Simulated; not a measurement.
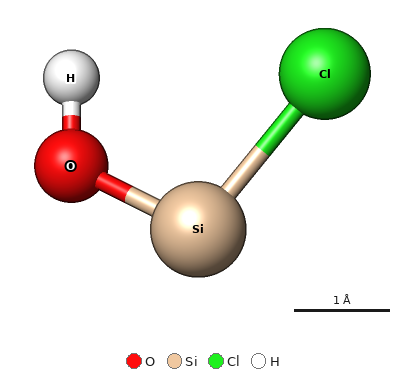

Fig. 1: The structure (ball-and-stick view, seen at a tilt).

## Single-point calculation, with input and output: SiHClO

- system: SiHClO
- method: RKS B3LYP-D4/def2-TZVPP

The geometry comes from this level: PBE0-D4/def2-TZVP. Figures and captions count atoms from 1; the log counts them from 0 in places.

Input file:
```yaml
crystal:
  periodic: [false, false, false]
  atoms:
    - {symbol: O, position_ang: [-0.911755, 0.450160, -0.308684]}
    - {symbol: Si, position_ang: [-0.434209, -0.789716, 0.647025]}
    - {symbol: Cl, position_ang: [1.662272, -0.701008, 0.421355]}
    - {symbol: H, position_ang: [-0.260807, 0.980362, -0.779997]}
basis:
  gaussian: {orbitals: def2-TZVPP}
hamiltonian: {xc: {name: B3LYP}, dispersion: d4}
output: {forces: true, orbitals: {seedname: orbitals}}
```

Run on 2 CPU threads, shared host.

What the program printed:
```
Functional definition: B3LYP
  name "B3LYP"
  cite "Stephens, Devlin, Chabalowski & Frisch, J. Phys. Chem. 98, 11623 (1994) doi:10.1021/j100096a001"
  cite "Becke, Phys. Rev. A 38, 3098 (1988) doi:10.1103/PhysRevA.38.3098"
  cite "Lee, Yang & Parr, Phys. Rev. B 37, 785 (1988) doi:10.1103/PhysRevB.37.785"
  cite "Vosko, Wilk & Nusair, Can. J. Phys. 58, 1200 (1980) doi:10.1139/p80-159"
  parameter a0 = 0.2
  parameter ax = 0.72
  parameter ac = 0.81
  exchange = (1 - a0 - ax)*slater_x + ax*b88_x + a0*exact_x
  correlation = (1 - ac)*vwn_rpa_c + ac*lyp_c
814 factors; their error is unknown
mean field evaluation 1: about -22462.4001 eV, gradient 5.9e1 eV
mean field evaluation 2: about -22436.3458 eV, gradient 1.2e2 eV
mean field evaluation 4: about -22467.8537 eV, gradient 6.5e0 eV
mean field evaluation 8: about -22467.9773 eV, gradient 1.7e-1 eV
mean field -22467.97734377 eV, -825.6829380415 hartree, gradient 6.3e-5 eV, S^2 0.000000; 0 other end points of the search recorded, 0 dependent functions left out
the calculation of the forces begins
reference -22467.97754657 eV, -825.6829454943 hartree; 20, 20 occupied and 109, 109 virtual orbitals, 814 factors
Total energy: -22468.11681651 eV, -825.6880635701 hartree
Atom 0 at    -0.911755     0.450160    -0.308684 Å, force    -0.056052     0.124731    -0.094952 eV/Å
Atom 1 at    -0.434209    -0.789716     0.647025 Å, force    -0.193861    -0.165347     0.146111 eV/Å
Atom 2 at     1.662272    -0.701008     0.421355 Å, force     0.261103    -0.007083    -0.013446 eV/Å
Atom 3 at    -0.260807     0.980362    -0.779997 Å, force    -0.011189     0.047699    -0.037713 eV/Å
Dipole moment:    -0.047908     0.143038    -0.110606 e Å
```

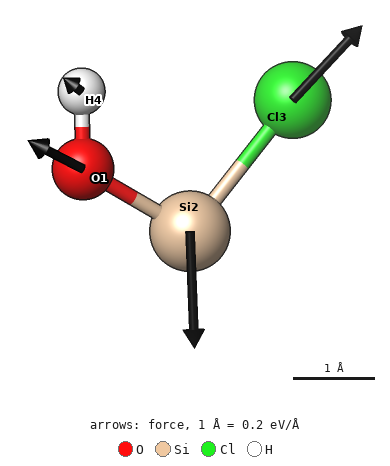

Fig. 2: Forces on the atoms as black arrows (ball-and-stick view, seen at a tilt; atoms are numbered from 1 in the order of the input). The largest act on Si2 (0.29 eV/Å); Cl3 (0.26 eV/Å); O1 (0.17 eV/Å). The geometry is not a stationary point of this energy.

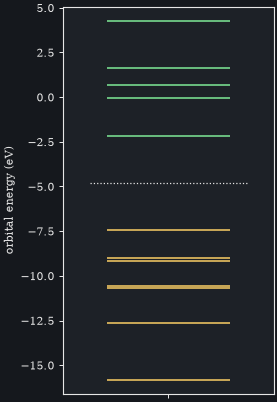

Fig. 3: Orbital energies near the frontier; the dotted line parts filled from empty levels, and levels within 0.02 eV of each other stand side by side. Highest filled −7.44 eV, lowest empty −2.19 eV, 5.25 eV apart.

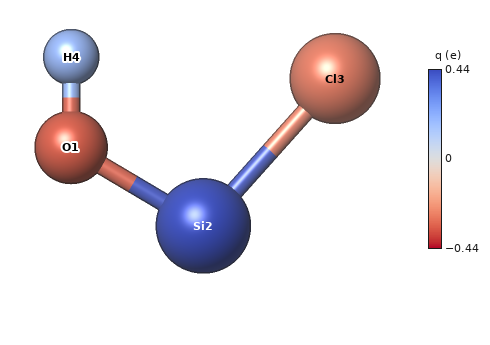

Fig. 4: Mulliken charges, as the colour of each atom (ball-and-stick view, seen at a tilt; atoms are numbered from 1 in the order of the input). By element: O −0.33, Si +0.42, Cl −0.28 and H +0.19 e.

Key numbers:

```tsv
quantity	value
outcome	converged
total energy	−22468.1168 eV
mean-field energy	−22467.9775 eV
dispersion energy	−0.1393 eV
SCF solution under orbital rotations	stable
HOMO	−7.44 eV
LUMO	−2.19 eV
largest force (length of the vector)	0.294 eV/Å
dipole moment	0.90 D
wall time	1.4 s (CPU time 2.4 s)
peak memory	0.24 GiB
```
